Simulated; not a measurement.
# Charge state +1 of H_F in MgF2 (P4_2/mnm), part 2 of 2

How does the lattice of MgF2 (P4_2/mnm) respond to H_F at charge +1, and which states lie at the filling edge? The model is a cell of 72 host atoms with 1 F taken out and 1 H put in.

Plane-wave PAW DFT, PBEsol and r2SCAN; relaxation and single points of a defect supercell at fixed charge in a uniform background.

So far: The structure; Relaxing the atoms, PBEsol.

## (2) Relaxing the atoms, PBEsol (continued)

Level of this step: plane-wave PAW DFT, PBEsol; relaxation of all atoms of a defect supercell at fixed charge in a uniform background; PAW set soft_1.

Relaxation path:

| step | energy less that of the first step (eV) | largest force component (eV/Å) |
| --- | --- | --- |
| 1 | 0.0000 | 1.8780 |
| 2 | -0.8915 | 1.4444 |
| 3 | -1.6162 | 0.9014 |
| 4 | -1.7792 | 0.1612 |
| 5 | -1.8243 | 0.1230 |
| 6 | -1.8559 | 0.0673 |
| 7 | -1.8643 | 0.0418 |
| 8 | -1.8664 | 0.0122 |
| 9 | -1.8664 | 0.0122 |

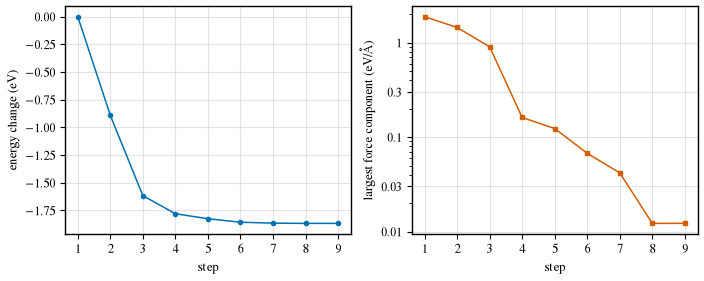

Energy and largest force along the relaxation.

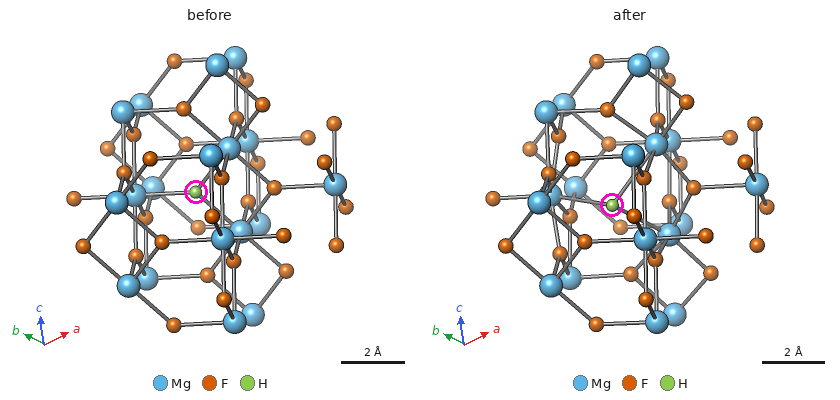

Before and after: the atoms that start within 5 Å of the centre. H28, which moves most, is ringed if it is among them.

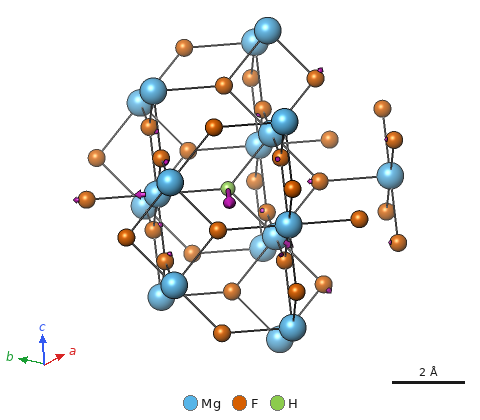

Displacements in the relaxation from the typed sites near the centre, exaggerated, the mean shift taken out; the longest in the cell stands for 0.89 Å.

The atoms that moved most (Å, from the sites as typed, ahead of the random displacement, the mean shift of all atoms taken out):

| atom | dx | dy | dz | length |
| --- | --- | --- | --- | --- |
| H28 | -0.681 | -0.566 | 0.003 | 0.886 |
| Mg25 | -0.141 | 0.190 | 0.000 | 0.237 |
| Mg68 | 0.135 | -0.108 | 0.134 | 0.219 |
| Mg62 | 0.134 | -0.108 | -0.134 | 0.218 |
| F30 | -0.071 | 0.098 | 0.000 | 0.121 |
| F54 | 0.054 | -0.035 | 0.091 | 0.112 |
| F42 | 0.054 | -0.034 | -0.091 | 0.111 |
| F48 | -0.059 | 0.086 | 0.000 | 0.104 |

The largest force component ends at 0.0122 eV/Å, within the tolerance of 0.02 eV/Å. The energy fell by 1.87 eV, counted from the randomly displaced start.

Neighbours of H28 at the end:

| atom | distance (Å) |
| --- | --- |
| F15 | 2.279 |
| F9 | 2.283 |
| Mg25 | 2.332 |
| F35 | 2.397 |
| F29 | 2.400 |
| Mg68 | 2.440 |
| Mg62 | 2.444 |
| F12 | 2.458 |

## (3) Levels and charges at this geometry

Defect states can disperse in a cell of this size, so the energy is taken again at a 2×2×2 shifted mesh, on the relaxed structure. This run also reports how far each state near the gap is spread, and the spin density at the nuclei.

The sampling is now a 2×2×2 shifted mesh.

qp1_M1.point/input.yaml reads:

```yaml
crystal:
  checkpoint: "../qp1_M1.relax.run"
  host: checkpoint
total_charge: 1
basis:
  ecutwfc: 420
  xc_grid: 2
hamiltonian:
  xc: pbesol
  pseudopotentials: { kind: paw, paw: { folder: soft_1 }, xc_functional: pbe }
kpoints:
  mp_grid: { grid: [2, 2, 2], shift: [0.5, 0.5, 0.5] }
magnetization:
  spin_polarized: true
  initial_magnetization: 1
  spin_locking: { lock_magnetization: hard }
scf:
  occupations: { method: fermi_dirac, width: 0.01 }
  max_iter: 60
output:
  forces: true
  eigenvalues: true
  charged_corrections:
    epsilon: [2.03, 2.03, 2.06]
    static_epsilon: [5.73, 5.73, 4.84]
    defect_position: [0.401731, 0.598269, 0.5]
  eigenstates: { localisation: true }
  populations: true
  efg: {}
  band_densities: [{ bands: [v1, v1] }, { bands: [c1, c1] }]
  write_density: true
  write_potential: true
  volumetric_format: npy
checkpoint:
  read: "../qp1_M1.relax.run"
  write: "../qp1_M1.point.run"
  compress: false
  write_wavefunctions: false
  write_every: 100000
```

The run is started by

```bash
> dft run input.yaml --threads 4 --pin off --max-ram 7536MiB --backend cpu --events-out ev --progress --plain --runs-dir out
```

Numbers of over 12 decimals in the logs are rounded to 6 here.

What it wrote:

```text
[...]
crystal.checkpoint: the structure is that of <dir>, a `relax` run, at its step 9: its result, under pbesol at a charge of 1 e; 72 atoms read, 0 with a starting moment; crystal.structure_sha256 for this input is
[...]
Crystal: 72 atoms, lattice volume = 791.292 Å³
Basis set: ecut = 420 eV, 15483 PW (Γ), exchange–correlation on 128×128×128 points (8 copies of the dense FFT grid, shifted against one another)
Bands: 357, of which v1, the nominal top of the filled ones, is band 285 counted from 1 (284 counted from 0)
Symmetry: 1 space group operations
[...]
k-points: 4 of 8 (time reversal used)
[...]
Starting moments: Σ|m| = 1 μB on 72 of 72 sites; this step starts from the density that it was given
[...]
SCF iter   3: F=-83647.563184 eV  HF=-83647.563184 eV  |F-HF|=3.17e-9  |Δ(HF+E_count)|=   1.02e-6  Δρ=8.29e-7 (↑8.29e-7 ↓7.68e-7)  dr2=1.03e-8  dr2_m=1.07e-9  M=1.000 μB ∫|m|=1.037 μB  ethr=1.76e-11  ⟨swp⟩=8.9  Hψ=18310  notcnv=0
SCF 1 converged in 3 iterations: F = -83647.563184 eV  dr2 = 1.03e-8
[...]
SCF converged after 3 iterations
Magnetization: 1.0000 μB (285.0000 up, 284.0000 down)
Absolute magnetization: 1.0359 μB (∫|ρ↑−ρ↓|, with the PAW one-centre terms)
[...]
Per-site moments (μB) at R_I (Å): [(0.000264083, 0.819611), (8.587030780505848e-6, 0.819457), (0.000221035, 0.819643), [... 69 left out ...]
Free energy (F): -83647.563184 eV
[...]
Internal energy: -83647.563184 eV  (E = F + TS)
E sigma→0 (E₀):  -83647.563184 eV
Fermi energy:    4.075377 (↑ 6.153951, ↓ 3.776875) eV
[...]
--- Forces (eV/Å), atoms counted from 1 ---
  atom   1  Mg    -0.00093816     0.00036098    -0.00001698
  atom   2  Mg    -0.00301128     0.00280219    -0.00045719
  [... 12 atoms left out ...]
  atom  15  F      0.00408889    -0.00254888    -0.00182191
  [... 9 atoms left out ...]
  atom  25  Mg    -0.01207449     0.00980740     0.00103590
  [... 1 atom left out ...]
  atom  27  F     -0.00146798    -0.00064012    -0.00000072
  atom  28  H     -0.00741585     0.00735122    -0.00053231
  atom  29  F     -0.00190245     0.00231382    -0.00000472
  [... 3 atoms left out ...]
  atom  33  F     -0.00089929    -0.00046521    -0.00009376
  [... 1 atom left out ...]
  atom  35  F     -0.00132940     0.00243784    -0.00209609
  [... 12 atoms left out ...]
  atom  48  F      0.00018284     0.00065845    -0.00011050
  [... 13 atoms left out ...]
  atom  62  Mg     0.00831625    -0.00247112    -0.01090278
  [... 5 atoms left out ...]
  atom  68  Mg     0.00665157    -0.00357480     0.01100626
  [... 4 atoms left out ...]
  max |Σ_I F_I| component: 1.28e-5 eV/Å
--- PAW observables at the nuclei: V_zz in 10²¹ V/m², potentials from the cell's mean, atoms counted from 1 ---
  [... 28 lines on atoms farther from the defect left out ...]
  atom  15  F  V_zz =    -5.231027   η = 0.4657   by run symmetry: allowed
            electrostatic potential = -735.210379 V   contact ρ = 3115.131330 e/Å³   contact ρ_s (e/Å³): all electrons +0.208091, valence +0.281264
  [... 18 lines on atoms farther from the defect left out ...]
  atom  25  Mg V_zz =    +1.085677   η = 0.9644   by run symmetry: allowed
[...]
atom  27  F  V_zz =    -4.436769   η = 0.3599   by run symmetry: allowed
[...]
atom  28  H  V_zz =    +0.125706   η = 0.0120   by run symmetry: allowed
[...]
atom  29  F  V_zz =    -4.162516   η = 0.4225   by run symmetry: allowed
[...]
atom  33  F  V_zz =    -4.436830   η = 0.3598   by run symmetry: allowed
[...]
atom  35  F  V_zz =    -4.158267   η = 0.4223   by run symmetry: allowed
[...]
atom  48  F  V_zz =    -6.396504   η = 0.3014   by run symmetry: allowed
[...]
atom  62  Mg V_zz =    +1.760051   η = 0.0281   by run symmetry: allowed
[...]
atom  68  Mg V_zz =    +1.756490   η = 0.0295   by run symmetry: allowed
[...]
F Makov-Payne    = n/a  (the rows are of the electrons' constant alone; dft place-levels tells what screens the charge)
[...]
--- Band table (eV; the first three rows and the last of 8) ---
[...]
[... further k-points left out ...]
--- Löwdin populations: 72 sites ---
  site symbol       q [e]    m [muB]
     0     Mg      8.3423     0.0003
     1     Mg      8.3415     0.0000
  [... 12 atoms left out ...]
    14      F      7.7552     0.0303
  [... 9 atoms left out ...]
    24     Mg      8.3451     0.0119
  [... 1 atom left out ...]
    26      F      7.7724     0.0032
    27      H      1.0310     0.7970
    28      F      7.7598     0.0245
  [... 3 atoms left out ...]
    32      F      7.7724     0.0032
  [... 1 atom left out ...]
    34      F      7.7597     0.0247
  [... 12 atoms left out ...]
    47      F      7.7657     0.0112
  [... 13 atoms left out ...]
    61     Mg      8.3438     0.0105
  [... 5 atoms left out ...]
    67     Mg      8.3439     0.0106
  [... 4 atoms left out ...]
  spilling = 0.004296 (of n_electrons = 569.000000)
--- Band densities, each state counted as filled ---
  window                                       electrons  max residual (eV)  cut levels
  bands: [v1, v1]                    1.000000 + 1.000000             1.2e-4           0
  bands: [c1, c1]                    1.000000 + 1.000000             3.0e-5           0
```

Run time: 4.5 min. Hardware: 4 threads of Arm Neoverse N1, shared host; peak memory 5.2 GiB; 18 min of CPU time.

Reading the cycles: dr2 is the Hartree energy of the density residual (eV), the measure of convergence; HF is the Harris–Foulkes estimate of the energy, which meets the free energy F at convergence.

Under PBEsol at a 2×2×2 shifted mesh the largest force component on this structure is 0.01 eV/Å.

From eigenstates.tsv, first k-point; energies on the run's zero. The participation number counts the atoms that a state is spread over, of 72; bands count from 0.

| spin | band | energy (eV) | occupation | participation | largest share on | share |
| --- | --- | --- | --- | --- | --- | --- |
| down | 278 | 1.790 | 1.00 | 31.8 | F59 | 0.07 |
| down | 279 | 1.817 | 1.00 | 27.6 | F17 | 0.09 |
| down | 280 | 1.879 | 1.00 | 26.7 | F46 | 0.09 |
| down | 281 | 1.887 | 1.00 | 20.1 | F6 | 0.09 |
| down | 282 | 1.906 | 1.00 | 20.7 | F41 | 0.08 |
| down | 283 | 2.081 | 1.00 | 36.2 | F57 | 0.05 |
| down | 284 | 5.471 | 0.00 | 2.3 | H28 | 0.66 |
| down | 285 | 9.726 | 0.00 | 69.1 | H28 | 0.03 |
| down | 286 | 10.657 | 0.00 | 53.6 | F48 | 0.05 |
| down | 287 | 10.749 | 0.00 | 52.0 | F22 | 0.04 |
| down | 288 | 11.123 | 0.00 | 49.1 | H28 | 0.05 |
| up | 279 | 1.815 | 1.00 | 27.0 | F17 | 0.10 |
| up | 280 | 1.876 | 1.00 | 25.7 | F46 | 0.09 |
| up | 281 | 1.885 | 1.00 | 20.2 | F39 | 0.09 |
| up | 282 | 1.904 | 1.00 | 20.6 | F41 | 0.08 |
| up | 283 | 2.075 | 1.00 | 35.6 | F57 | 0.05 |
| up | 284 | 2.679 | 1.00 | 3.2 | H28 | 0.53 |
| up | 285 | 9.624 | 0.00 | 64.7 | H28 | 0.04 |
| up | 286 | 10.525 | 0.00 | 29.5 | H28 | 0.11 |
| up | 287 | 10.638 | 0.00 | 46.0 | H28 | 0.06 |
| up | 288 | 10.908 | 0.00 | 39.3 | H28 | 0.08 |
| up | 289 | 11.365 | 0.00 | 43.9 | H28 | 0.07 |

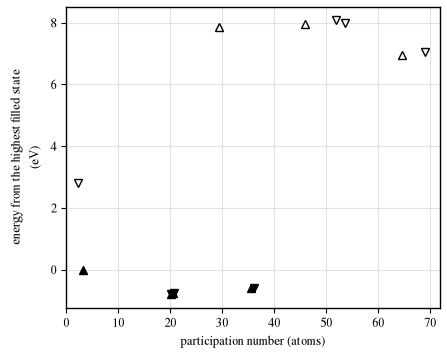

States next to the filling edge at the first k-point: energy against spread. Filled marks are occupied, open marks empty; triangles up and down are the spins.

Under PBEsol at the first k-point of a 2×2×2 shifted mesh, the highest filled state is spin up, spread over 3 of 72 atoms, and the lowest empty one, 2.79 eV above it, is spin down, spread over 2 of 72 atoms.

Löwdin populations of the atoms near the centre, and their excess over far atoms of the same element, which can also hold differences between inequivalent host sites (the log counts sites from 0):

| atom | distance from the centre (Å) | electrons | excess |
| --- | --- | --- | --- |
| H28 | 0.89 | 1.031 | - |
| Mg68 | 2.21 | 8.344 | 0.002 |
| Mg62 | 2.22 | 8.344 | 0.002 |
| Mg25 | 2.23 | 8.345 | 0.003 |
| F48 | 2.48 | 7.766 | -0.009 |
| F35 | 2.74 | 7.760 | -0.015 |
| F29 | 2.74 | 7.760 | -0.014 |
| F33 | 2.74 | 7.772 | -0.002 |

The largest moments in the atoms' spheres: H28 0.65, F15 0.03, F9 0.03, F35 0.03, F29 0.03, F48 0.01 μB.

Contact couplings A = (2/3) μ0 ge μB gN μN ρs / (2S h), for each element's most abundant magnetic isotope:

| atom | isotope | distance from the centre (Å) | contact spin density (e/Å³) | A (MHz) |
| --- | --- | --- | --- | --- |
| H28 | 1H | 0.89 | 1.89 | 1251.9 |
| F15 | 19F | 2.76 | 0.208 | 129.7 |
| F9 | 19F | 2.76 | 0.205 | 128.1 |
| F35 | 19F | 2.74 | 0.144 | 89.7 |
| F29 | 19F | 2.74 | 0.143 | 88.9 |
| F48 | 19F | 2.48 | 0.0766 | 47.7 |
| F12 | 19F | 3.34 | 0.0415 | 25.9 |
| F33 | 19F | 2.74 | 0.0138 | 8.6 |
| F27 | 19F | 2.74 | 0.0136 | 8.5 |
| F71 | 19F | 2.77 | 0.00896 | 5.6 |

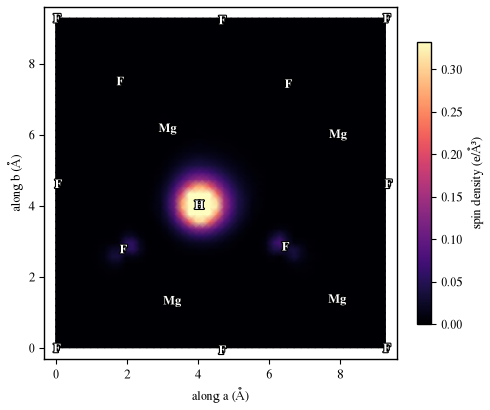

Spin density in the ab plane at fractional z = 0.500, through the centre, with atoms of Mg and F and H within 0.45 Å of it.

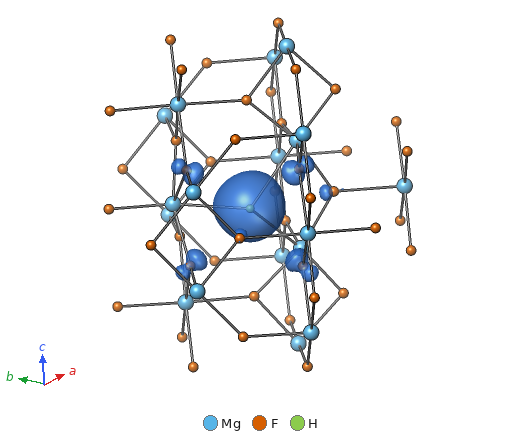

Surface of spin density = 0.038 e/Å³, which holds about 70 % of the integral of its size. Atoms within 5.5 Å of the centre are drawn.

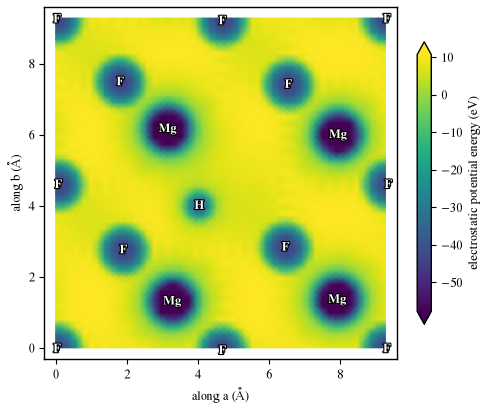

Electrostatic potential energy in the ab plane at fractional z = 0.500, through the centre, with atoms of Mg and F and H within 0.45 Å of it. With pseudopotentials it is smooth inside the atoms' cores, unlike the true potential.

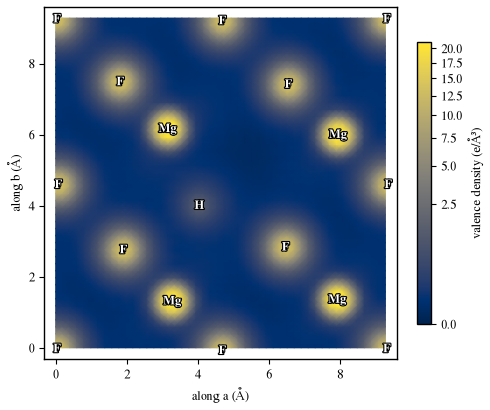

Valence density in the ab plane at fractional z = 0.500, through the centre, with atoms of Mg and F and H within 0.45 Å of it. It is the smooth field of the valence electrons, not physical close to the nuclei. The colour scale is stretched toward low values.

## (4) Levels and charges at this geometry, r2SCAN

r2SCAN on the same structure is run to see how far the result rests on the functional, though not on the errors that semilocal functionals share; the sampling changes too, to one point at (¼, ¼, ¼), so differences hold both changes. This run also reports how far each state near the gap is spread, and the spin density at the nuclei.

The sampling is now one point at (¼, ¼, ¼).

qp1_M1.r2scan/input.yaml, as its differences from qp1_M1.point/input.yaml of step 3:

```diff
@@ -5,9 +5,9 @@
 basis:
-  ecutwfc: 420
+  ecutwfc: 500
   xc_grid: 2
 hamiltonian:
-  xc: pbesol
-  pseudopotentials: { kind: paw, paw: { folder: soft_1 }, xc_functional: pbe }
+  xc: r2scan
+  pseudopotentials: { kind: paw, paw: { folder: soft_1 } }
 kpoints:
-  mp_grid: { grid: [2, 2, 2], shift: [0.5, 0.5, 0.5] }
+  mp_grid: { grid: [1, 1, 1], shift: [0.25, 0.25, 0.25] }
 magnetization:
@@ -34,4 +34,3 @@
 checkpoint:
-  read: "../qp1_M1.relax.run"
-  write: "../qp1_M1.point.run"
+  write: "../qp1_M1.r2scan.run"
   compress: false
```

What it wrote:

```text
[...]
Warning: This run holds its total moment fixed (magnetization.spin_locking.lock_magnetization: hard) and mixes its density by anderson or broyden (scf.mixing.algorithm, typed or taken by auto). [...]
[...]
Crystal: 72 atoms, lattice volume = 791.292 Å³
Basis set: ecut = 500 eV, 20053 PW (Γ), exchange–correlation on 144×144×144 points (8 copies of the dense FFT grid, shifted against one another)
Bands: 357, of which v1, the nominal top of the filled ones, is band 285 counted from 1 (284 counted from 0)
Symmetry: 1 space group operations
[...]
k-points: 1
[...]
Starting moments: Σ|m| = 1 μB on 1 of 72 sites
[...]
--- Löwdin populations: 72 sites ---
  site symbol       q [e]    m [muB]
     0     Mg      8.3148     0.0002
     1     Mg      8.3142     0.0000
  [... 12 atoms left out ...]
    14      F      7.7785     0.0266
  [... 9 atoms left out ...]
    24     Mg      8.3163     0.0092
  [... 1 atom left out ...]
    26      F      7.7926     0.0029
    27      H      1.0239     0.8311
    28      F      7.7826     0.0212
  [... 3 atoms left out ...]
    32      F      7.7926     0.0029
  [... 1 atom left out ...]
    34      F      7.7824     0.0214
  [... 12 atoms left out ...]
    47      F      7.7861     0.0103
  [... 13 atoms left out ...]
    61     Mg      8.3150     0.0079
  [... 5 atoms left out ...]
    67     Mg      8.3150     0.0079
  [... 4 atoms left out ...]
  spilling = 0.003784 (of n_electrons = 569.000000)
--- Band densities, each state counted as filled ---
  window                                       electrons  max residual (eV)  cut levels
  bands: [v1, v1]                    1.000000 + 1.000000             1.0e-4           0
  bands: [c1, c1]                    1.000000 + 1.000000             3.1e-4           0
[key lines of the parts left out:]
SCF converged after 14 iterations
Magnetization: 1.0000 μB (285.0000 up, 284.0000 down)
Free energy (F): -84446.004706 eV
Fermi energy:    3.783822 (↑ 6.012487, ↓ 3.587297) eV
```

It took 3.5 min on 4 threads; peak memory 3.7 GiB; 14 min of CPU time.

Under r2SCAN at one point at (¼, ¼, ¼) the largest force component on this structure is 0.08 eV/Å.

Under r2SCAN at one point at (¼, ¼, ¼), the highest filled state is spin up, spread over 4 of 72 atoms, and the lowest empty one, 3.73 eV above it, is spin down, spread over 2 of 72 atoms.

The largest moments in the atoms' spheres: H28 0.69, F15 0.03, F9 0.03, F35 0.03, F29 0.03, F48 0.01 μB.

Contact couplings A = (2/3) μ0 ge μB gN μN ρs / (2S h), for each element's most abundant magnetic isotope:

| atom | isotope | distance from the centre (Å) | contact spin density (e/Å³) | A (MHz) |
| --- | --- | --- | --- | --- |
| H28 | 1H | 0.89 | 2.05 | 1358.2 |
| F15 | 19F | 2.76 | 0.250 | 155.6 |
| F9 | 19F | 2.76 | 0.246 | 153.5 |
| F35 | 19F | 2.74 | 0.176 | 109.7 |
| F29 | 19F | 2.74 | 0.174 | 108.6 |

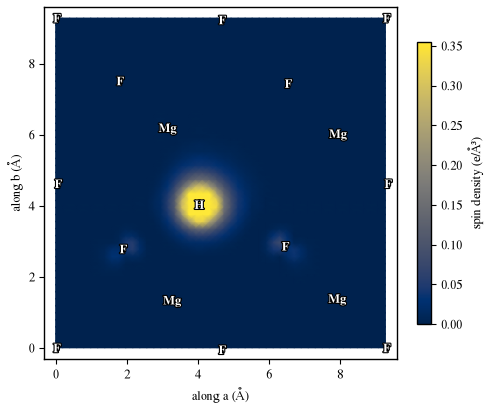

Spin density in the ab plane at fractional z = 0.500, through the centre, with atoms of Mg and F and H within 0.45 Å of it.

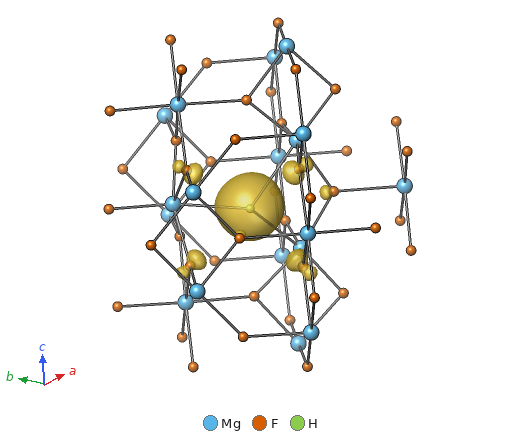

Surface of spin density = 0.044 e/Å³, which holds about 70 % of the integral of its size. Atoms within 5.5 Å of the centre are drawn.

From the caveats of place-levels on the PBEsol run of this state at a 2×2×2 shifted mesh, each cut to its opening words:

- charge +1 (1 μB): its displacements don't fall off away from the defect: farther atoms stand 0.043 Å off the host's places
- charge +1 (1 μB): flagged: stability check not made

## (5) Summary of results

```
charge                                                                     : +1
total moment                                                               : 1.00 μB, locked in the input
energy gained in the first finished relaxation of this state as set up     : 1.87 eV, from the randomly displaced start
largest displacement from the ideal sites (PBEsol)                         : 0.89 Å
neighbours of H28 (PBEsol)                                                 : F 2.28, F 2.28, Mg 2.33, F 2.40, F 2.40, Mg 2.44, Mg 2.44, F 2.46 Å
correction by place-levels, image charge and alignment (PBEsol)            : 0.31 eV
move of H28 off its site                                                   : 0.89 Å
highest filled state at the first k-point (PBEsol, 2×2×2 shifted mesh)     : spin up, spread over 3 of 72 atoms
lowest empty state at the first k-point (PBEsol, 2×2×2 shifted mesh)       : 2.79 eV above it, spin down, spread over 2 of 72 atoms
largest moment in an atom's sphere (PBEsol, 2×2×2 shifted mesh)            : 0.65 μB on H28
largest contact hyperfine coupling (PBEsol, 2×2×2 shifted mesh)            : 1252 MHz (1H, H28)
highest filled state at the first k-point (r2SCAN, one point at (¼, ¼, ¼)) : spin up, spread over 4 of 72 atoms
lowest empty state at the first k-point (r2SCAN, one point at (¼, ¼, ¼))   : 3.73 eV above it, spin down, spread over 2 of 72 atoms
largest moment in an atom's sphere (r2SCAN, one point at (¼, ¼, ¼))        : 0.69 μB on H28
largest contact hyperfine coupling (r2SCAN, one point at (¼, ¼, ¼))        : 1358 MHz (1H, H28)
```

In words: At charge +1 the cell relaxes by 1.87 eV from its start (a figure that depends in part on that start) in its first finished relaxation; after the last one (PBEsol) atoms stand up to 0.89 Å from the ideal sites; at the first k-point (PBEsol, 2×2×2 shifted mesh) the highest filled state is spread over 3 of 72 atoms and the lowest empty one lies 2.79 eV above it. place-levels (PBEsol) holds charge +1 at 1 μB, and puts (+1/0) at 1.39 eV above the valence top, with a gap of 6.89 eV. The energy fell by 1.866 eV from the randomly displaced start; against the sites as typed, H28 ends farthest off, by 0.89 Å, once the mean shift is taken out. H28 ends 0.89 Å from where it was put, so the defect's name tells the start alone. Against a neutral run at the same places, place-levels reads the difference in charge as narrow (0.83 Å where it is widest against the cell, wide from 1.61 Å); the carrier so read can be that of either run. Keep in mind (PBEsol results): PBEsol makes the gap too small and tends to spread out bound carriers.

[Logs are printed without paths, hosts, clocks, repeated set-up lines and the standing remarks that a program may print on its own settings, such as how far it seeks lower states.]

[Hosts, paths, dates, database ids (printed as entryN), source tags and the programs' standing remarks are cut or masked in the printed files.]

[A defect's name tells the site on which it was built; relaxed atoms can leave that site.]

[For some hosts the program warned that the k-mesh of the response run may be too coarse for force constants and the static dielectric constant; such warnings are not shown here.]
